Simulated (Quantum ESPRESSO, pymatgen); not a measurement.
# Lattice constants of WSi₂: measured and computed

WSi₂ (space group I4/mmm, No. 139), a = 3.214 Å and c = 7.830 Å, as measured (the cell is taken from the Crystallography Open Database). The cell and the atoms were relaxed at zero pressure with seven functionals in Quantum ESPRESSO.

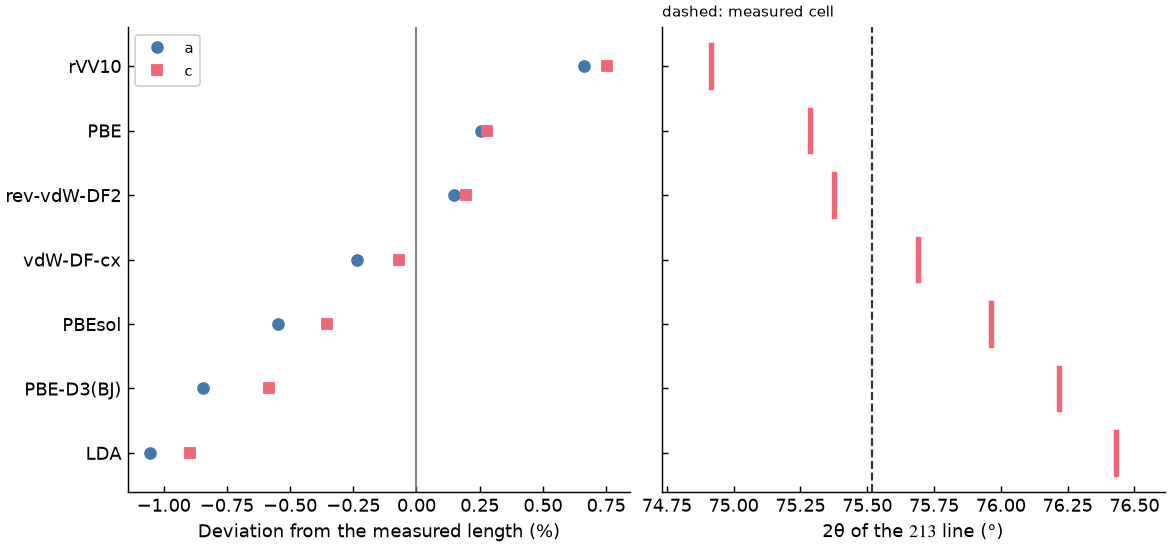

vdW-DF-cx and rev-vdW-DF2 come closest to the measured volume (−0.5 % and +0.5 %); LDA gives the smallest cell (−3.0 %) and rVV10 the largest (+2.1 %). LDA, PBEsol and PBE follow in their usual order: LDA binds most strongly, PBE least. The dispersion correction in PBE-D3(BJ) makes the cell's volume 3.0 % smaller than with PBE alone. In a powder pattern that matters: with Cu Kα radiation (1.5418 Å) the (213) line stands at 75.52° for the measured cell and between 74.91° and 76.43° for the computed ones. The computed cells leave out thermal expansion and zero-point motion, which usually make a real cell slightly larger; the temperature of the measurement isn't recorded.

| functional | a (Å) | c (Å) | volume (%) |
| --- | --- | --- | --- |
| measured | 3.214 | 7.830 |  |
| LDA | 3.180 | 7.760 | −3.0 |
| PBE-D3(BJ) | 3.187 | 7.784 | −2.3 |
| PBEsol | 3.196 | 7.802 | −1.4 |
| vdW-DF-cx | 3.206 | 7.824 | −0.5 |
| rev-vdW-DF2 | 3.219 | 7.845 | +0.5 |
| PBE | 3.222 | 7.852 | +0.8 |
| rVV10 | 3.235 | 7.889 | +2.1 |

What the underlying runs cost (Si2W), on shared hosts:

| program | run | level | atoms | k-mesh | cutoff | hardware | wall time |
| --- | --- | --- | --- | --- | --- | --- | --- |
| pymatgen | X-ray powder pattern | – | – | – | – | 4 threads of Arm Neoverse V2 | 1.2 s |
| Quantum ESPRESSO's pw.x | cell relaxation | PBE | 3 | 14×14×14 | 544.2 eV | 4 MPI ranks of Arm Neoverse V1 | 2.1 min |
| Quantum ESPRESSO's pw.x | cell relaxation | PBEsol | 3 | 14×14×14 | 544.2 eV | 4 MPI ranks of Arm Neoverse V1 | 2.7 min |
| Quantum ESPRESSO's pw.x | cell relaxation | LDA | 3 | 14×14×14 | 544.2 eV | 4 MPI ranks of Arm Neoverse V1 | 2.7 min |
| Quantum ESPRESSO's pw.x | cell relaxation | PBE-D3(BJ) | 3 | 14×14×14 | 544.2 eV | 4 MPI ranks of Arm Neoverse V1 | 2.8 min |
| Quantum ESPRESSO's pw.x | cell relaxation | vdW-DF-cx | 3 | 14×14×14 | 544.2 eV | 4 MPI ranks of Arm Neoverse V1 | 2.5 min |
| Quantum ESPRESSO's pw.x | cell relaxation | rVV10 | 3 | 14×14×14 | 544.2 eV | 4 MPI ranks of Arm Neoverse V1 | 2.4 min |
| Quantum ESPRESSO's pw.x | cell relaxation | rev-vdW-DF2 | 3 | 14×14×14 | 544.2 eV | 4 MPI ranks of Arm Neoverse V1 | 2.2 min |

[This study's Quantum ESPRESSO runs used version 7.5.]
